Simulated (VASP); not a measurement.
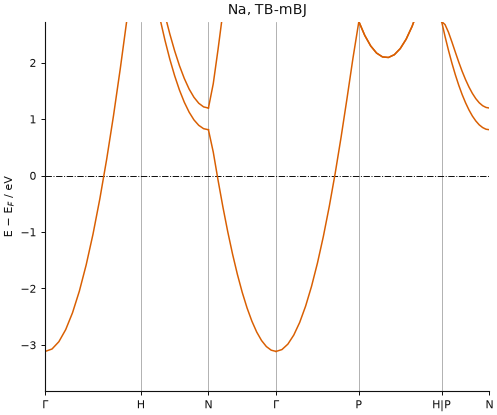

Band structure. Energies are counted from the Fermi level.

What lattice type does the k path imply?

Answer. A body-centred cubic lattice: the path Γ–H–N–Γ–P–H|P–N runs through the special points of its Brillouin zone.

System: bcc Na, space group Im-3m (No. 229), 1 atom in the primitive cell.

```xyz
1
Lattice="-2.1410 2.1410 2.1410 2.1410 -2.1410 2.1410 2.1410 2.1410 -2.1410" Properties=species:S:1:pos:R:3 pbc="T T T"
Na    0.0000    0.0000    0.0000
```

Method: TB-mBJ, VASP PAW PBE potentials, release 64 (Na), no spin polarisation, no spin-orbit coupling, 9×9×9 k mesh, 500 eV cutoff, Methfessel-Paxton smearing of 0.1 eV (VASP 6.6.1).

Is there a gap at the Fermi level?

Answer. A metal: 1 band crosses the Fermi level along this path.

On which lines of the path do bands cross the Fermi level?

Answer. Bands cross the Fermi level on Γ–H, N–Γ and Γ–P, and not on H–N, P–H and P–N.

The PAW data sets were made with another functional. This is a model potential built to give gaps, with no total energy.

Run time: the TB-mBJ band structure behind this took 18 s of wall time on one MPI rank of AMD EPYC 7R43 (Zen 3). Command: `mpirun -np 1 vasp_std > vasp.out`. The host was shared with other jobs, which can slow a run.
